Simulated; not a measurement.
# ZrH₂ (triplet): inputs that go wrong at scale of all distances = 1.972

3 inputs are run for ZrH₂ (triplet) as typed; the log has to tell whether the result can be used and what must change.

Program: an electronic-structure code, Gaussian basis. Level of theory: the settings change from run to run. These are calculated values, not measurements.

21 further runs of the same task are left out: 8 for a known fault of the program, 13 that didn't finish.

### Step 1. The system

The geometry derives from a PBE0/def2-TZVP stationary point (not a proven minimum). All distances are scaled together. No spin-orbit coupling is included. Elements past krypton take def2 core potentials.

3 atoms, charge 0, spin multiplicity 3.

Atoms are counted from 1 here; the program's logs count them from 0.

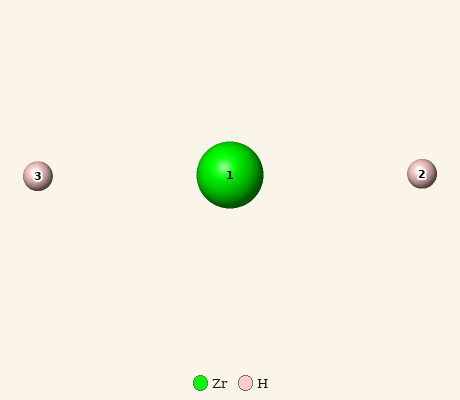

The structure; zirconium green, hydrogen pink; atoms are numbered from 1 in the order of the file.

### Step 2. Attempt 1

in.yaml

```yaml
crystal:
  periodic: [false, false, false]
  atoms:
    - {symbol: Zr, position_ang: [0.000000, 0.000000, 0.000000]}
    - {symbol: H, position_ang: [0.000000, 0.000000, -3.871628]}
    - {symbol: H, position_ang: [0.000000, 0.000000, 3.871628]}
basis:
  gaussian: {orbitals: def2-SVP}
magnetization: {spin_polarized: false, initial_magnetization: 2}
correlation: {method: mp2, frozen_orbitals: {Zr: 9}}
scf: {lower_state_search: off}
```

Command:

```console
> dft run in.yaml --threads 1 --pin off --events-out ev --progress --plain --max-ram 2393MiB
```

Log:

```text
Functional definition: HF
  name "HF"
  cite "Fock, Z. Phys. 61, 126 (1930) doi:10.1007/BF01340294"
  parent pbe
  exchange = exact_x
  correlation = 0
these checks for a lower state are left out or cut short: stability, starts, cluster_reference, orbital_swaps, neighbouring_geometries, increment
Error: "frozen_orbitals" has no count for H
```

Run time: 0.03 s. Hardware: 1 thread of Arm Neoverse V1, shared host.

**Diagnosis.** The run was refused. The frozen-orbital counts are incomplete or too large. To mend it, leave frozen_orbitals out, or give each element a count that its core has.

### Step 3. Attempt 2

in.yaml

```yaml
crystal:
  periodic: [false, false, false]
  atoms:
    - {symbol: Zr, position_ang: [0.000000, 0.000000, 0.000000]}
    - {symbol: H, position_ang: [0.000000, 0.000000, -3.871628]}
    - {symbol: H, position_ang: [0.000000, 0.000000, 3.871628]}
basis:
  gaussian: {orbitals: def2-TZVP}
magnetization: {spin_polarized: false, initial_magnetization: 2}
hamiltonian: {xc: {name: PBE0}}
correlation: {method: ccsdt, electrons: outside_noble_gas, diis_vectors: 4}
multiplicity: 3
output: {forces: true}
```

Same command.

Log:

```text
Error: YAML parse error: error: line 12 column 1: unknown field `multiplicity`, expected one of crystal, accuracy, basis, kpoints, hamiltonian, magnetization, projection, total_charge, correlation, batch, efield, external_charges, scf, relax, neb, saddle, md, ramp, phonons, dielectric, real_time, elastic, magnetic_configurations, gw, evaluate, workflow, output, checkpoint, execution
  --> <input>:12:1
   |
10 | hamiltonian: {xc: {name: PBE0}}
11 | correlation: {method: ccsdt, electrons: outside_noble_gas, diis_v…
12 | multiplicity: 3
   | ^ unknown field `multiplicity`, expected one of crystal, accuracy, basis, kpoints, hamiltonian, magnetization, projection, total_charge, correlation, batch, efield, external_charges, scf, relax, neb, saddle, md, ramp, phonons, dielectric, real_time, elastic, magnetic_configurations, gw, evaluate, workflow, output, checkpoint, execution
13 | output: {forces: true}
   |
```

Wall time 0.03 s (1 thread of Arm Neoverse V1, shared host).

**Diagnosis.** The run was refused. The input holds a key that the program doesn't read here. To mend it, remove it or spell it as the reference does.

### Step 4. Attempt 3

in.yaml

```yaml
crystal:
  periodic: [false, false, false]
  atoms:
    - {symbol: Zr, position_ang: [0.000000, 0.000000, 0.000000]}
    - {symbol: H, position_ang: [0.000000, 0.000000, -3.871628]}
    - {symbol: H, position_ang: [0.000000, 0.000000, 3.871628]}
basis:
  gaussian: {orbitals: def2-mTZVP}
magnetization: {spin_polarized: false, initial_magnetization: 2}
correlation: {method: mrci, electrons: outside_noble_gas}
scf: {lower_state_search: light}
```

Launched as before.

Log:

```text
Error: YAML parse error: error: line 10 column 23: unknown variant `mrci`, expected one of mp2, rpa, ccsd, ccsd_t, bccd, bccd_t, ccsdt, ccsdt_q, ccsdt_q_b, ccsdtq, fci, sc_nevpt2, fic_nevpt4_sd, fic_mrcisd_q, fic_mrcisd_q_relaxed
  --> <input>:10:23
   |
 8 |   gaussian: {orbitals: def2-mTZVP}
 9 | magnetization: {spin_polarized: false, initial_magnetization: 2}
10 | correlation: {method: mrci, electrons: outside_noble_gas}
   |                       ^ unknown variant `mrci`, expected one of mp2, rpa, ccsd, ccsd_t, bccd, bccd_t, ccsdt, ccsdt_q, ccsdt_q_b, ccsdtq, fci, sc_nevpt2, fic_nevpt4_sd, fic_mrcisd_q, fic_mrcisd_q_relaxed
11 | scf: {lower_state_search: light}
   |
```

Wall time 0.03 s (1 thread of Arm Neoverse V1, shared host).

What is wrong: The run was refused. The method's name isn't one that the program knows. Fix: name one from the list in the message.

### Step 5. Summary

```
attempt                 level    ended                                                     cause    time
      1  MP2 on ROHF/def2-SVP  refused     the frozen-orbital counts are incomplete or too large  0.03 s
      2       CCSDT/def2-TZVP  refused  the input holds a key that the program doesn't read here  0.03 s
      3     'mrci'/def2-mTZVP  refused        the method's name isn't one that the program knows  0.03 s
```

3 refused.
